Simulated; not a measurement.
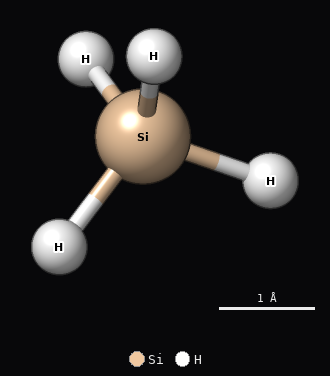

**Figure 1.** The input geometry (ball-and-stick view, seen at a tilt).

SiH₄: single-point calculation

- system: SiH₄
- method: RKS wB97X-V/def2-TZVPPD

The geometry comes from this level: PBE0-D4/def2-TZVP.

### The input
```yaml
crystal:
  periodic: [false, false, false]
  atoms:
    - {symbol: Si, position_ang: [-0.057381, 0.091144, -1.436823]}
    - {symbol: H, position_ang: [1.178041, 0.466794, -0.704032]}
    - {symbol: H, position_ang: [0.165779, 0.303370, -2.892247]}
    - {symbol: H, position_ang: [-1.187307, 0.943233, -0.991369]}
    - {symbol: H, position_ang: [-0.371014, -1.339165, -1.198526]}
basis:
  gaussian: {orbitals: "def2-TZVPPD.json"}
hamiltonian: {xc: {name: wB97X-V}}
```

Command:
```bash
dft run in.yaml --threads 4 --pin off --events-out ev --progress --plain --max-ram 9574MiB
```

### What the program printed
```
Functional definition: wB97X-V
  name "wB97X-V"
  cite "Mardirossian & Head-Gordon, Phys. Chem. Chem. Phys. 16, 9904 (2014) doi:10.1039/C3CP54374A"
  cite "Becke, J. Chem. Phys. 107, 8554 (1997) doi:10.1063/1.475007"
  cite "Vydrov & Van Voorhis, J. Chem. Phys. 133, 244103 (2010) doi:10.1063/1.3521275"
  parameter omega = 0.3/bohr
  parameter cx = 0.167
  parameter cx1 = 0.603
  parameter cx2 = 1.194
  parameter css0 = 0.556
  parameter css1 = -0.257
  parameter cos0 = 1.219
  parameter cos1 = -1.850
  parameter b = 6.0
  parameter c = 0.01
  exchange = spin_sum(e_x_unif_sr(omega)*poly(b97_u_x, 1 - cx, cx1, cx2)) + cx*exact_x_sr(omega) + exact_x_lr(omega)
  correlation = spin_sum(e_c_pw_same_spin*poly(b97_u_same, css0, css1))
      + integral(e_c_pw_opposite_spin*poly(b97_u_opposite, cos0, cos1)) + vv10(b, c)
551 factors; their error is unknown
174 factors; integrals over basis functions are off by at most 1.3e-5 eV
mean field evaluation 1: about -7941.2000 eV, gradient 5.9e0 eV
mean field evaluation 2: about -7941.3620 eV, gradient 1.4e0 eV
mean field evaluation 4: about -7941.3781 eV, gradient 2.4e-1 eV
mean field evaluation 8: about -7941.3828 eV, gradient 4.2e-3 eV
mean field -7941.38278308 eV, -291.8404344156 hartree, gradient 1.9e-5 eV, S^2 0.000000; 0 other end points of the search recorded, 0 dependent functions left out
reference -7941.38278135 eV, -291.8404343522 hartree; 9, 9 occupied and 107, 107 virtual orbitals, 551 factors
Total energy: -7941.38278135 eV, -291.8404343522 hartree
```

### Summary

| quantity | value |
| --- | --- |
| outcome | converged |
| total energy | −7941.3828 eV |
| SCF solution under orbital rotations | stable |
| hardware | 4 threads of Intel Xeon, 31 GiB of memory available, shared host |
| wall time | 0.8 s (CPU time 2.5 s) |
| peak memory | 0.42 GiB |
